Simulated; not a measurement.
# The crystal structure of LiNbF₆

LiNbF₆, trigonal, space group R3̄ (No. 148); a = 5.034 Å and c = 13.345 Å. This is the relaxed structure, by LDA.

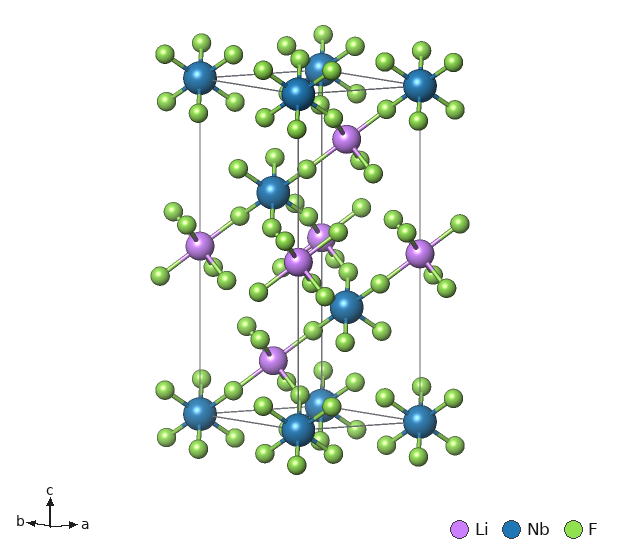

The frame is the conventional cell. Atoms beyond the cell are drawn where they complete the neighbours of those inside.

**How many F atoms surround each Li, and how are they arranged?** Six F, at the corners of a regular octahedron, 1.95 Å away.

**How many F atoms surround each Nb, and how are they arranged?** Six F, at the corners of a regular octahedron, 1.89 Å away.

**And seen from F: to which atoms is it bound?** To one Li and one Nb.

Whether LiNbF₆ takes this structure at room conditions isn't tested here.

Cost of the run (cell relaxation, LDA, LiNbF6, 8 atoms, k-mesh 6×6×6, cutoff 420 eV): 76 s of wall time on 1 thread of Intel Xeon Platinum 8488C (Sapphire Rapids), shared host.
